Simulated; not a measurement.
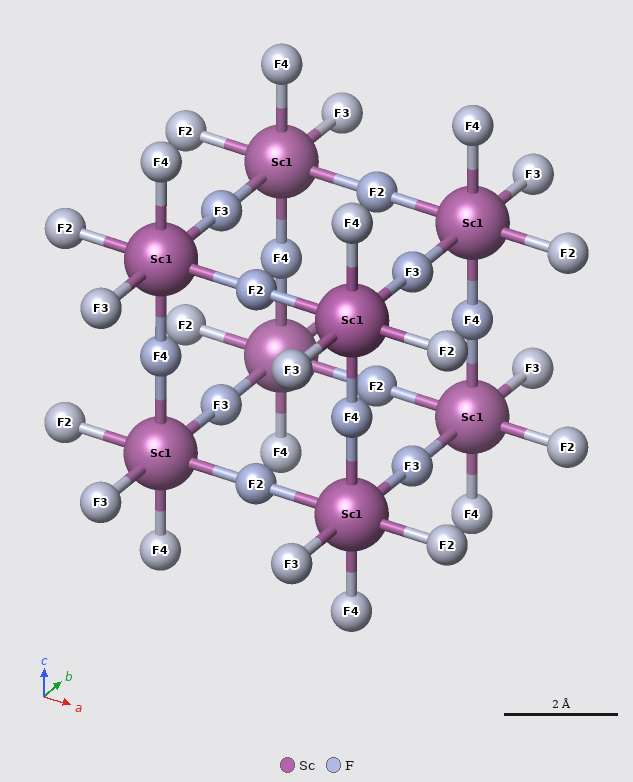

Figure 1. The structure as given in the input (ball-and-stick view of the cell of the calculation, seen at an oblique angle; neighbours outside the cell are drawn fainter; atoms are numbered from 1 in the order of the input). An atom can appear more than once, as a periodic image. Near neighbours in the periodic cell (some may lie outside the picture): Sc has 6 F at 2.01 Å; F has 2 Sc at 2.01 Å.

Single-point calculation of ScF3

System: ScF3 (R32, 4 atoms in the cell).
Method: DFT, PBE, plane waves, PAW, no spin polarisation.

The structure derives from an entry of the Crystallography Open Database. Some settings of this run were made unusual or wrong on purpose. Figures and captions count atoms from 1; the log counts them from 0 in places.

Output
```
Engine: dft, aarch64-unknown-linux-gnu
Pseudopotentials: kind: paw
Pseudopotential: Sc, paw, valence charge 11, recommended cutoff 420 eV (normal), Sc.paw
Pseudopotential: F, paw, valence charge 7, recommended cutoff 420 eV (normal), F.paw
Functional definition: PBE
  parameter kappa = 0.804
  parameter beta = 0.06672455060314922
  exchange = pbe_x(kappa = kappa, mu = beta*pi^2/3)
  correlation = pbe_c(beta = beta)
Crystal: 4 atoms, lattice volume = 65.056 Å³
Basis set: ecut = 420 eV, 1309 PW (Γ), exchange–correlation on 54×54×54 points (8 copies of the dense FFT grid, shifted against one another)
Bands: 20, of which v1, the nominal top of the filled ones, is band 16 counted from 1 (15 counted from 0)
Symmetry: 6 space group operations
Space group: R32 (ITA 155), of the structure as read, at distance tolerance 4.0e-5 Å
k-points: 32 of 216 (time reversal used)
Non-local potential: Sc, projectors of the file, l = 0: 3, l = 1: 2, l = 2: 3, l = 3: 1
Non-local potential: F, projectors of the file, l = 0: 2, l = 1: 2, l = 2: 1
PAW form: soft (Blöchl's): semilocal exchange-correlation on the pseudo side does not see the compensation charge
PAW one-centre angular grid: Sc, 590 points (default); XC on 64 Gauss nodes
PAW one-centre angular grid: F, 110 points (default); XC on 64 Gauss nodes
Initial density: superposition of atomic densities (neutral atoms: chi_scale 0, normalization atom), corrected by the library's trained network
Initial wavefunctions: pseudopotential atomic-orbital guess
Functional: x = pbe(κ = 0.804, μ = 0.2195149727645171), c = pbe(β = 0.06672455060314922)
SCF iter   1: F=—  HF=-4568.444668 eV  |F-HF|=—  |Δ(HF+E_count)|=         —  Δρ=5.19e-4  dr2=4.64e-5  ethr=1.77e-3  ⟨swp⟩=5.3  Hψ=2738  notcnv=0
preconditioner: auto → Resta (q_TF=auto, 2.424 Å⁻¹)  ε∞=3.1  [insulator: Δε(μ)=6.301 eV  Ē_g=17.205 eV  σ=0.050 eV  W_gap=1.00  n_scr=18 (ndim 1)  ℏωp=25.2 eV  f_vac=0.295  D(μ)=0.00/eV (n_scr^D=0)  ε∞_Penn≈3.1]
SCF iter   2: F=—  HF=-4568.444449 eV  |F-HF|=—  |Δ(HF+E_count)|=   2.18e-4  Δρ=5.25e-4  dr2=5.25e-5  ethr=1.45e-7  ⟨swp⟩=2.5  Hψ=1502  notcnv=0
SCF iter   3: F=—  HF=-4568.444453 eV  |F-HF|=—  |Δ(HF+E_count)|=   3.69e-6  Δρ=5.22e-4  dr2=5.21e-5  ethr=1.45e-7  ⟨swp⟩=1.0  Hψ=640  notcnv=0
SCF iter   4: F=—  HF=-4568.444457 eV  |F-HF|=—  |Δ(HF+E_count)|=   3.66e-6  Δρ=5.20e-4  dr2=5.17e-5  ethr=1.45e-7  ⟨swp⟩=1.0  Hψ=640  notcnv=0
SCF iter   5: F=—  HF=-4568.444460 eV  |F-HF|=—  |Δ(HF+E_count)|=   3.63e-6  Δρ=5.17e-4  dr2=5.13e-5  ethr=1.45e-7  ⟨swp⟩=1.0  Hψ=640  notcnv=0
SCF iter   6: F=—  HF=-4568.444464 eV  |F-HF|=—  |Δ(HF+E_count)|=   3.59e-6  Δρ=5.15e-4  dr2=5.10e-5  ethr=1.45e-7  ⟨swp⟩=1.0  Hψ=640  notcnv=0
SCF iter   7: F=—  HF=-4568.444468 eV  |F-HF|=—  |Δ(HF+E_count)|=   3.56e-6  Δρ=5.13e-4  dr2=5.06e-5  ethr=1.45e-7  ⟨swp⟩=1.0  Hψ=640  notcnv=0
SCF iter   8: F=—  HF=-4568.444471 eV  |F-HF|=—  |Δ(HF+E_count)|=   3.52e-6  Δρ=5.10e-4  dr2=5.02e-5  ethr=1.45e-7  ⟨swp⟩=1.0  Hψ=640  notcnv=0
SCF iter   9: F=—  HF=-4568.444475 eV  |F-HF|=—  |Δ(HF+E_count)|=   3.49e-6  Δρ=5.08e-4  dr2=4.98e-5  ethr=1.45e-7  ⟨swp⟩=1.0  Hψ=640  notcnv=0
SCF iter  10: F=—  HF=-4568.444478 eV  |F-HF|=—  |Δ(HF+E_count)|=   3.46e-6  Δρ=5.05e-4  dr2=4.94e-5  ethr=1.45e-7  ⟨swp⟩=1.0  Hψ=640  notcnv=0
SCF iter  11: F=—  HF=-4568.444481 eV  |F-HF|=—  |Δ(HF+E_count)|=   3.43e-6  Δρ=5.03e-4  dr2=4.91e-5  ethr=1.45e-7  ⟨swp⟩=1.0  Hψ=640  notcnv=0
SCF iter  12: F=—  HF=-4568.444485 eV  |F-HF|=—  |Δ(HF+E_count)|=   3.39e-6  Δρ=5.01e-4  dr2=4.87e-5  ethr=1.45e-7  ⟨swp⟩=1.0  Hψ=640  notcnv=0
SCF iter  13: F=—  HF=-4568.444488 eV  |F-HF|=—  |Δ(HF+E_count)|=   3.36e-6  Δρ=4.98e-4  dr2=4.83e-5  ethr=1.45e-7  ⟨swp⟩=1.0  Hψ=640  notcnv=0
SCF iter  14: F=—  HF=-4568.444492 eV  |F-HF|=—  |Δ(HF+E_count)|=   3.33e-6  Δρ=4.96e-4  dr2=4.80e-5  ethr=1.45e-7  ⟨swp⟩=1.0  Hψ=640  notcnv=0
SCF iter  15: F=—  HF=-4568.444495 eV  |F-HF|=—  |Δ(HF+E_count)|=   3.30e-6  Δρ=4.94e-4  dr2=4.76e-5  ethr=1.45e-7  ⟨swp⟩=1.0  Hψ=640  notcnv=0
SCF iter  16: F=—  HF=-4568.444498 eV  |F-HF|=—  |Δ(HF+E_count)|=   3.27e-6  Δρ=4.91e-4  dr2=4.73e-5  ethr=1.45e-7  ⟨swp⟩=1.0  Hψ=640  notcnv=0
SCF iter  17: F=—  HF=-4568.444501 eV  |F-HF|=—  |Δ(HF+E_count)|=   3.24e-6  Δρ=4.89e-4  dr2=4.69e-5  ethr=1.45e-7  ⟨swp⟩=1.0  Hψ=640  notcnv=0
SCF iter  18: F=—  HF=-4568.444505 eV  |F-HF|=—  |Δ(HF+E_count)|=   3.21e-6  Δρ=4.87e-4  dr2=4.66e-5  ethr=1.45e-7  ⟨swp⟩=1.0  Hψ=640  notcnv=0
SCF iter  19: F=—  HF=-4568.444508 eV  |F-HF|=—  |Δ(HF+E_count)|=   3.18e-6  Δρ=4.84e-4  dr2=4.62e-5  ethr=1.45e-7  ⟨swp⟩=1.0  Hψ=640  notcnv=0
SCF iter  20: F=—  HF=-4568.444511 eV  |F-HF|=—  |Δ(HF+E_count)|=   3.15e-6  Δρ=4.82e-4  dr2=4.59e-5  ethr=1.44e-7  ⟨swp⟩=1.0  Hψ=640  notcnv=0
SCF iter  21: F=—  HF=-4568.444514 eV  |F-HF|=—  |Δ(HF+E_count)|=   3.12e-6  Δρ=4.80e-4  dr2=4.55e-5  ethr=1.43e-7  ⟨swp⟩=1.0  Hψ=640  notcnv=0
SCF iter  22: F=—  HF=-4568.444517 eV  |F-HF|=—  |Δ(HF+E_count)|=   3.09e-6  Δρ=4.77e-4  dr2=4.52e-5  ethr=1.42e-7  ⟨swp⟩=1.0  Hψ=640  notcnv=0
SCF iter  23: F=—  HF=-4568.444520 eV  |F-HF|=—  |Δ(HF+E_count)|=   3.06e-6  Δρ=4.75e-4  dr2=4.49e-5  ethr=1.41e-7  ⟨swp⟩=1.0  Hψ=640  notcnv=0
SCF iter  24: F=—  HF=-4568.444523 eV  |F-HF|=—  |Δ(HF+E_count)|=   3.03e-6  Δρ=4.73e-4  dr2=4.45e-5  ethr=1.40e-7  ⟨swp⟩=1.0  Hψ=640  notcnv=0
SCF iter  25: F=—  HF=-4568.444526 eV  |F-HF|=—  |Δ(HF+E_count)|=   3.00e-6  Δρ=4.71e-4  dr2=4.42e-5  ethr=1.39e-7  ⟨swp⟩=1.0  Hψ=640  notcnv=0
SCF iter  26: F=—  HF=-4568.444529 eV  |F-HF|=—  |Δ(HF+E_count)|=   2.97e-6  Δρ=4.69e-4  dr2=4.39e-5  ethr=1.38e-7  ⟨swp⟩=1.0  Hψ=640  notcnv=0
SCF iter  27: F=—  HF=-4568.444532 eV  |F-HF|=—  |Δ(HF+E_count)|=   2.95e-6  Δρ=4.66e-4  dr2=4.36e-5  ethr=1.37e-7  ⟨swp⟩=1.0  Hψ=640  notcnv=0
SCF iter  28: F=—  HF=-4568.444535 eV  |F-HF|=—  |Δ(HF+E_count)|=   2.92e-6  Δρ=4.64e-4  dr2=4.32e-5  ethr=1.36e-7  ⟨swp⟩=1.0  Hψ=640  notcnv=0
SCF iter  29: F=—  HF=-4568.444538 eV  |F-HF|=—  |Δ(HF+E_count)|=   2.89e-6  Δρ=4.62e-4  dr2=4.29e-5  ethr=1.35e-7  ⟨swp⟩=1.0  Hψ=640  notcnv=0
SCF iter  30: F=—  HF=-4568.444541 eV  |F-HF|=—  |Δ(HF+E_count)|=   2.86e-6  Δρ=4.60e-4  dr2=4.26e-5  ethr=1.34e-7  ⟨swp⟩=1.0  Hψ=640  notcnv=0
SCF iter  31: F=—  HF=-4568.444544 eV  |F-HF|=—  |Δ(HF+E_count)|=   2.84e-6  Δρ=4.58e-4  dr2=4.23e-5  ethr=1.33e-7  ⟨swp⟩=1.0  Hψ=640  notcnv=0
SCF iter  32: F=—  HF=-4568.444546 eV  |F-HF|=—  |Δ(HF+E_count)|=   2.81e-6  Δρ=4.56e-4  dr2=4.20e-5  ethr=1.32e-7  ⟨swp⟩=1.0  Hψ=1408  notcnv=0
Mixer restart at iter 32: flushing history
iteration 32: the SCF's residuals had fallen too slowly under its mixing. It goes on by minimising its free energy, and can end on another state than longer mixing would; under `scf.algorithm: density_mixing` no SCF does so, but by `scf.convergence.dm_fallback`
SCF iter  33: F=—  HF=-4568.444844 eV  |F-HF|=—  |Δ(HF+E_count)|=   2.98e-4  Δρ=7.90e-5  dr2=2.71e-6  ethr=1.31e-7  ⟨swp⟩=1.5  Hψ=3684  notcnv=0
SCF iter  34: F=—  HF=-4568.444845 eV  |F-HF|=—  |Δ(HF+E_count)|=   2.58e-7  Δρ=9.19e-5  dr2=3.06e-6  ethr=8.46e-9  ⟨swp⟩=1.0  Hψ=1920  notcnv=0
SCF iter  35: F=-4568.444844 eV  HF=-4568.444844 eV  |F-HF|=5.54e-9  |Δ(HF+E_count)|=   9.14e-7  Δρ=4.36e-6  dr2=6.91e-9  ethr=3.13e-10  ⟨swp⟩=3.0  Hψ=2206  notcnv=0
SCF iter  36: F=-4568.444844 eV  HF=-4568.444844 eV  |F-HF|=5.57e-9  |Δ(HF+E_count)|=  2.73e-12  Δρ=4.37e-6  dr2=6.95e-9  ethr=2.16e-11  ⟨swp⟩=1.9  Hψ=2201  notcnv=0
SCF 1 converged in 36 iterations: F = -4568.444844 eV  dr2 = 6.95e-9
  greatest PAW one-centre occupation: 0.998 electrons in one spin orbital (limit 2), on the Sc atom at site 0 (counted from 0), in its partial waves of l = 0
```

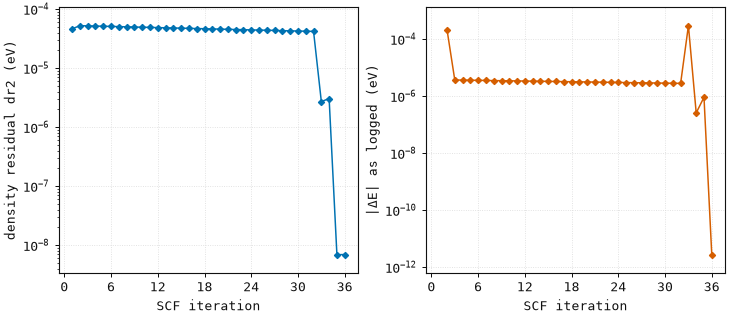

Figure 2. Convergence of the self-consistent field: density residual dr2 and size of the energy change against the SCF iteration. The residual lingers near 5 × 10⁻⁵ from about step 1 to 32 before it falls again.

```
SCF converged after 36 iterations
Free energy (F): -4568.444844 eV
Harris-Foulkes:  -4568.444844 eV  (|F-HF|=5.57e-9)
Internal energy: -4568.444844 eV  (E = F + TS)
E sigma→0 (E₀):  -4568.444844 eV
Fermi energy:    2.878485 eV
--- Per-component energies (eV) ---
  E_band       = -391.119584
  E_kinetic    = 882.547117
  E_local      = -3378.835932  (includes V_loc(G=0)·N_el)
  E_nonlocal   = 296.997084
  E_hartree    = 1278.692420
  E_xc         = -345.282008
  E_vxc        = -437.919085  (∫ρ·V_xc dr)
  E_paw        = -1555.393394  (= ΣΔE_a)
  E_vpaw       = -311.303970  (= ΣTr[D̂ρ^β])
  E_aug_tail   = 0.006316  (compensation charges beyond the density's cutoff)
  E_ewald      = -1747.176446
  E_smearing   = -0.000000  (= −TS)
  E_closure    = 0.000000  (closes the sum)
  Σ components = -4568.444844   (vs F -4568.444844, Δ=0.00e0)
--- Forces (eV/Å), atoms counted from 1 ---
  atom   1  Sc     0.00000000    -0.00000000    -0.00000000
  atom   2  F     -0.00382874     0.00663157     0.00000000
  atom   3  F     -0.00382874    -0.00663157    -0.00000000
  atom   4  F      0.00765748     0.00000000     0.00000000
  max |Σ_I F_I| component: 1.73e-18 eV/Å
--- Stress (GPa, compression-positive) ---
        2.963786      -0.000000      -0.000000
       -0.000000       2.963786       0.000000
       -0.000000       0.000000       2.849996
  P = ⅓ Tr σ = 2.9259 GPa (29.259 kbar)
--- Band table (eV; the first three rows and the last of 32) ---
  k-point 0: bands = ["-46.2463", "-24.9048", "-24.9048", "-24.9042", "-20.3114", "-20.0521", "-20.0521", "-1.9868", "-1.9812", "-1.9812", "-0.8462", "-0.8462", "-0.8359", "-0.8032", "-0.7951", "-0.7951", "6.0322", "6.0322", "6.0328", "7.6284"]
  k-point 1: bands = ["-46.2452", "-25.0187", "-24.9038", "-24.9034", "-20.2570", "-20.0508", "-19.8883", "-2.2615", "-1.9530", "-1.9494", "-1.0680", "-0.9559", "-0.9552", "-0.8712", "-0.8161", "-0.8051", "6.0416", "6.2474", "6.2480", "7.6459"]
  k-point 2: bands = ["-46.2429", "-25.2252", "-24.9017", "-24.9013", "-20.2257", "-20.0483", "-19.4960", "-2.9351", "-1.8609", "-1.8571", "-1.3797", "-1.2245", "-1.2242", "-0.9298", "-0.8136", "-0.8020", "6.0602", "6.6756", "6.6763", "7.6587"]
  k-point 31: bands = ["-46.2331", "-25.3109", "-25.3087", "-25.3087", "-19.2854", "-19.2854", "-19.2853", "-3.3281", "-3.2374", "-3.2374", "-2.4782", "-2.4720", "-2.4720", "-0.2757", "-0.2753", "-0.2753", "7.5765", "7.5765", "7.5812", "10.4123"]
```

This output came from the following input.

Input
```yaml
crystal:
  lattice:
    - [2.840755819329, 1.640111136991, 2.327192248863]
    - [-2.840755819329, 1.640111136991, 2.327192248863]
    - [8.914270431839e-20, -3.280222273983, 2.327192248863]
  atoms:
    - { symbol: Sc, position: [6.501224875504e-18, -8.456205952169e-19, -5.655604280287e-18] }
    - { symbol: F, position: [0.5, -0.001324861756664, 1.001324861757] }
    - { symbol: F, position: [1.001324861757, 0.5, -0.001324861756664] }
    - { symbol: F, position: [-0.001324861756664, 1.001324861757, 0.5] }
basis:
  ecutwfc: 420
  ecutrho_ratio: 4
kpoints:
  mp_grid: { grid: [6, 6, 6] }
hamiltonian:
  xc: pbe
scf:
  occupations: { method: gaussian, width: 0.05 }
  mixing: { algorithm: anderson, beta: 0.005, ndim: 1 }
  max_iter: 60
output:
  forces: true
  stress: true
```

Launched with:
```bash
dft run input.yaml --threads 4 --pin off --max-ram 8192MiB --backend cpu --events-out ev --progress --plain --runs-dir out
```

Outcome

```csv
quantity,value
outcome,converged
space group (tolerance 0.01 Å),R32 (155)
electrons treated,32
free energy,−4568.4448 eV
Fermi energy,2.878 eV
gap on the k-point mesh,6.31 eV
pressure,2.93 GPa
largest force (length of the vector),0.008 eV/Å
hardware,"4 threads of Arm Neoverse N1, 24 GiB of memory available, shared host"
wall time,8.7 s (CPU time 33 s)
peak memory,0.41 GiB
```

This input holds a deliberate fault: mixing far too weak (`scf.mixing`). The run converged; whether the setting changed the result can't be told without a sound run beside it.
